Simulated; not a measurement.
# PN (singlet): one geometry, many settings at distance N1–P2 = 1.309 Å

Aim: run PN (singlet) at one geometry under a spread of methods and options, and see what each costs and gives.

Program: an electronic-structure code, Gaussian basis. Level of theory: the settings change from run to run. These are calculated values, not measurements.

29 further runs of the same task are left out: 5 for a known fault of the program, 20 that didn't finish, 4 set aside as unsound or not needed.

## 1. What is computed

The geometry derives from a PBE0/def2-TZVP stationary point (not a proven minimum). One bond is set to the value named and the two fragments are kept rigid.

2 atoms, charge 0, spin multiplicity 1.

Atoms are counted from 1 here; the program's logs count them from 0.

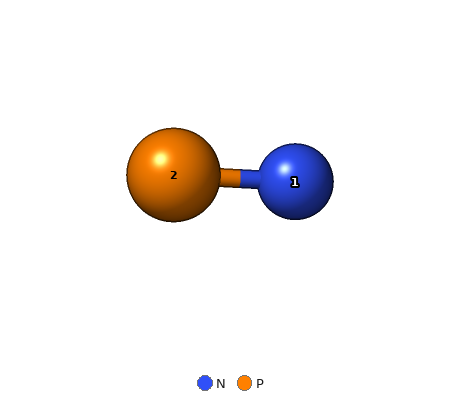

The structure; nitrogen blue, phosphorus orange; atoms are numbered from 1 in the order of the file.

Coordinates:

```xyz
2
NP
N     0.00000    0.00000    0.00000
P     0.00000    0.00000    1.30900
```

## 2. CCSD(T) on RHF/pcseg-2

The input, in.yaml:

```yaml
crystal:
  periodic: [false, false, false]
  atoms:
    - {symbol: N, position_ang: [0.000000, 0.000000, 0.000000]}
    - {symbol: P, position_ang: [0.000000, 0.000000, 1.309000]}
basis:
  gaussian: {orbitals: pcseg-2}
magnetization: {spin_polarized: false}
hamiltonian: {pseudopotentials: {relativity: none}}
correlation: {method: ccsd_t, electrons: valence}
scf: {omitted_lower_state_checks: [cluster_reference]}
```

Command:

```
$ dft run in.yaml --threads 1 --pin off --events-out ev --progress --plain --max-ram 2393MiB
```

Output:

```text
Functional definition: HF
  name "HF"
  cite "Fock, Z. Phys. 61, 126 (1930) doi:10.1007/BF01340294"
  parent pbe
  exchange = exact_x
  correlation = 0
these checks for a lower state are left out or cut short: cluster_reference
411 factors; integrals over basis functions are off by at most 7.1e-4 eV
mean field evaluation 1: about -10748.0932 eV, gradient 4.4e1 eV
mean field evaluation 2: about -10748.1018 eV, gradient 4.4e1 eV
mean field evaluation 4: about -10752.0333 eV, gradient 2.5e0 eV
mean field evaluation 8: about -10752.0583 eV, gradient 1.5e-1 eV
mean field -10752.05842870 eV, -395.1308592479 hartree, gradient 8.3e-6 eV, S^2 0.000000; 0 other end points of the search recorded, 0 dependent functions left out
6 core orbitals not correlated: weight in the atoms' cores, before any rotation towards them, 1.000 or more for the frozen orbitals, at most 0.000 for the correlated occupied ones
reference -10752.05842870 eV, -395.1308592479 hartree; 5, 5 occupied and 53, 53 virtual orbitals, 411 factors
second order -8.48943518 eV of doubles, -0.00000000 eV of singles
cycle   1  -8.35855242 eV  change    1.3e-1 eV  update   8.5e-2
cycle   2  -8.66004572 eV  change   -3.0e-1 eV  update   2.7e-2
cycle   3  -8.72382393 eV  change   -6.4e-2 eV  update   1.2e-2
cycle   4  -8.72054887 eV  change    3.3e-3 eV  update   2.7e-3
cycle   5  -8.72236830 eV  change   -1.8e-3 eV  update   1.1e-3
cycle   6  -8.72266032 eV  change   -2.9e-4 eV  update   2.3e-4
cycle   7  -8.72271285 eV  change   -5.3e-5 eV  update   5.5e-5
cycle   8  -8.72274569 eV  change   -3.3e-5 eV  update   1.6e-5
cycle   9  -8.72274363 eV  change    2.1e-6 eV  update   4.3e-6
perturbative correction -0.46428068 eV, -0.0170620004 hartree
Total energy: -10761.24545302 eV, -395.4684761642 hartree
Checks for a lower state left out: cluster_reference
```

Run time: 0.63 s. Hardware: 1 thread of Arm Neoverse V1, shared host.

From the report: correlation -9.1870 eV; T1 0.015; largest double amplitude 0.08.

## 3. NEVPT4(SD)(6,5)/6-31G

The input, in.yaml:

```yaml
crystal:
  periodic: [false, false, false]
  atoms:
    - {symbol: N, position_ang: [0.000000, 0.000000, 0.000000]}
    - {symbol: P, position_ang: [0.000000, 0.000000, 1.309000]}
basis:
  gaussian: {orbitals: 6-31G}
correlation: {method: fic_nevpt4_sd, electrons: outside_noble_gas, active_space: {window: {electrons: 6, orbitals: 5}}}
```

Launched as before.

Output:

```text
Functional definition: HF
  name "HF"
  cite "Fock, Z. Phys. 61, 126 (1930) doi:10.1007/BF01340294"
  parent pbe
  exchange = exact_x
  correlation = 0
273 factors; integrals over basis functions are off by at most 8.2e-5 eV
mean field evaluation 1: about -10744.2582 eV, gradient 3.7e1 eV
mean field evaluation 2: about -10744.2667 eV, gradient 3.7e1 eV
mean field evaluation 4: about -10747.5650 eV, gradient 1.8e0 eV
mean field evaluation 8: about -10747.5859 eV, gradient 4.7e-5 eV
mean field -10747.58592875 eV, -394.9664979062 hartree, gradient 1.4e-6 eV, S^2 0.000000; 0 other end points of the search recorded, 0 dependent functions left out
reference -10747.58592875 eV, -394.9664979062 hartree; 11, 11 occupied and 11, 11 virtual orbitals, 273 factors
state -10749.92893623 eV, -395.0526018428 hartree
state -10749.92893623 eV, -395.0526018428 hartree; corrected -10752.58826320 eV, -395.1503303063 hartree
Total energy: -10752.58826320 eV, -395.1503303063 hartree
```

It took 0.51 s on 1 thread of Arm Neoverse V1, shared host.

From the report: 28 determinants; active occupations 1.99, 1.93, 1.93, 0.07, 0.07.

## 4. CASCI(6,7)/6-31G

The input, in.yaml:

```yaml
crystal:
  periodic: [false, false, false]
  atoms:
    - {symbol: N, position_ang: [0.000000, 0.000000, 0.000000]}
    - {symbol: P, position_ang: [0.000000, 0.000000, 1.309000]}
basis:
  gaussian: {orbitals: 6-31G}
correlation: {active_space: {window: {electrons: 6, orbitals: 7}, fixed_orbitals: true}}
scf: {lower_state_search: full}
```

The command is unchanged.

Output:

```text
Functional definition: HF
  name "HF"
  cite "Fock, Z. Phys. 61, 126 (1930) doi:10.1007/BF01340294"
  parent pbe
  exchange = exact_x
  correlation = 0
273 factors; integrals over basis functions are off by at most 8.2e-5 eV
mean field evaluation 1: about -10744.2582 eV, gradient 3.7e1 eV
mean field evaluation 2: about -10744.2667 eV, gradient 3.7e1 eV
mean field evaluation 4: about -10747.5650 eV, gradient 1.8e0 eV
mean field evaluation 8: about -10747.5859 eV, gradient 4.7e-5 eV
mean field -10747.58592875 eV, -394.9664979062 hartree, gradient 1.4e-6 eV, S^2 0.000000; 0 other end points of the search recorded, 0 dependent functions left out
reference -10747.58592875 eV, -394.9664979062 hartree; 11, 11 occupied and 11, 11 virtual orbitals, 273 factors
state -10749.08381960 eV, -395.0215443797 hartree
Total energy: -10749.08381960 eV, -395.0215443797 hartree
```

Wall time 0.15 s (1 thread of Arm Neoverse V1, shared host).

From the report: 321 determinants; active occupations 1.99, 1.95, 1.95, 0.06, 0.06, 0.00, 0.00.

## 5. CCSDT(Q) on UHF/6-31G*

The input, in.yaml:

```yaml
crystal:
  periodic: [false, false, false]
  atoms:
    - {symbol: N, position_ang: [0.000000, 0.000000, 0.000000]}
    - {symbol: P, position_ang: [0.000000, 0.000000, 1.309000]}
basis:
  gaussian: {orbitals: "6-31G*"}
magnetization: {spin_polarized: true, initial_magnetization: 0}
correlation: {method: ccsdt_q, electrons: outside_noble_gas}
```

Launched as before.

Output, shortened:

```text
Functional definition: HF
  name "HF"
  cite "Fock, Z. Phys. 61, 126 (1930) doi:10.1007/BF01340294"
  parent pbe
[...]
538 factors; integrals over basis functions are off by at most 1.1e-7 eV
[...]
mean field -10750.66774863 eV, -395.0797526979 hartree, gradient 8.0e-6 eV, S^2 0.000000; 2 other end points of the search recorded, 0 dependent functions left out
6 core orbitals not correlated: weight in the atoms' cores, before any rotation towards them, 1.000 or more for the frozen orbitals, at most 0.000 for the correlated occupied ones
reference -10750.66774863 eV, -395.0797526979 hartree; 5, 5 occupied and 23, 23 virtual orbitals, 538 factors
second order -7.05083741 eV of doubles, -0.00000000 eV of singles
cycle   1  -6.99424087 eV  change    5.7e-2 eV  update   9.7e-2
[...]
cycle  13  -7.64305799 eV  change   -6.9e-7 eV  update   8.9e-7
perturbative correction -0.03778861 eV, -0.0013887057 hartree
Total energy: -10758.34859522 eV, -395.3620186039 hartree
```

Wall time 6 s (1 thread of Arm Neoverse V1, shared host).

From the report: ⟨S²⟩ of the determinant 0.000 (pure singlet: 0.00); correlation -7.6808 eV; T1 0.015; largest double amplitude 0.10.

## 6. NEVPT4(SD)(6,7)/cc-pVDZ

The input, in.yaml:

```yaml
crystal:
  periodic: [false, false, false]
  atoms:
    - {symbol: N, position_ang: [0.000000, 0.000000, 0.000000]}
    - {symbol: P, position_ang: [0.000000, 0.000000, 1.309000]}
basis:
  gaussian: {orbitals: cc-pVDZ, fitting: {mean_field: def2-universal-jkfit}}
correlation: {method: fic_nevpt4_sd, electrons: outside_noble_gas, active_space: {window: {electrons: 6, orbitals: 7}}}
```

Same command.

Output:

```text
Functional definition: HF
  name "HF"
  cite "Fock, Z. Phys. 61, 126 (1930) doi:10.1007/BF01340294"
  parent pbe
  exchange = exact_x
  correlation = 0
205 factors; integrals over basis functions are off by at most 1.0e-2 eV
mean field evaluation 1: about -10747.7932 eV, gradient 3.7e1 eV
mean field evaluation 2: about -10748.3341 eV, gradient 3.5e1 eV
mean field evaluation 4: about -10751.0639 eV, gradient 5.3e-1 eV
mean field evaluation 8: about -10751.0651 eV, gradient 2.9e-6 eV
mean field -10751.06511884 eV, -395.0943557839 hartree, gradient 2.9e-6 eV, S^2 0.000000; 0 other end points of the search recorded, 0 dependent functions left out
reference -10751.06511884 eV, -395.0943557839 hartree; 11, 11 occupied and 21, 21 virtual orbitals, 205 factors
state -10753.96463032 eV, -395.2009108652 hartree
state -10753.96463032 eV, -395.2009108652 hartree; corrected -10758.60641141 eV, -395.3714931738 hartree
Total energy: -10758.60641141 eV, -395.3714931738 hartree
```

Run time: 7.5 s. Hardware: 1 thread of Arm Neoverse V1, shared host.

From the report: 1,225 determinants; active occupations 1.98, 1.95, 1.95, 0.05, 0.05, 0.02, 0.00.

## 7. The runs in one table

Where basis and cores are those of an earlier FCI/6-31G run (-10752.6767 eV), and the state is the same kind, the miss against it is given.

```csv
level,correlated,functions,energy (eV),from FCI (meV),time
CCSD(T) on RHF/pcseg-2,valence,64,-10761.2455,,0.63 s
"NEVPT4(SD)(6,5)/6-31G",outside noble gas,22,-10752.5883,88.4,0.51 s
"CASCI(6,7)/6-31G",,22,-10749.0838,3592.9,0.15 s
CCSDT(Q) on UHF/6-31G*,outside noble gas,34,-10758.3486,,6 s
"NEVPT4(SD)(6,7)/cc-pVDZ",outside noble gas,32,-10758.6064,,7.5 s
```

## 8. Outcome

| quantity | value |
| --- | --- |
| runs | 5 |
| quickest | CASCI(6,7)/6-31G, 0.15 s |
| slowest | NEVPT4(SD)(6,7)/cc-pVDZ, 7.5 s |

In words: Total energies in different bases, with other cores or another treatment of relativity can't be set against each other. NEVPT4(SD)(6,7)/cc-pVDZ took 50 times as long as CASCI(6,7)/6-31G; the jobs differ in more than the method. Hartree-Fock, CASSCF and CASCI lack dynamic correlation by design.
